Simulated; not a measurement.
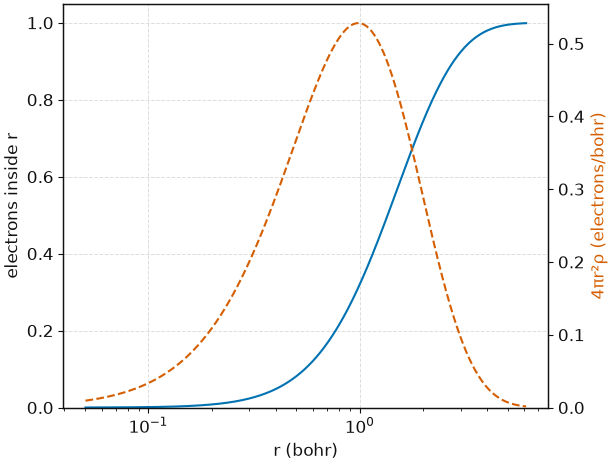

System: atomic hydrogen (H), configuration 1s1 (high spin). Method: non-relativistic Kohn-Sham, PBE, spin-polarised, spherical densities, point nucleus; computed with the in-house radial solver.

The plot shows the number of electrons inside radius r (solid) and the radial density 4πr²ρ (dashed).

> What does the plot show?

The count levels off at 1 electrons. Half of them lie within 1.35 bohr, 90 % within 2.78 bohr and 99 % within 4.52 bohr. The radial density has a single maximum, so no shell boundary shows.

The run behind this took 0.03 s (wall time) on one thread (processor not recorded).
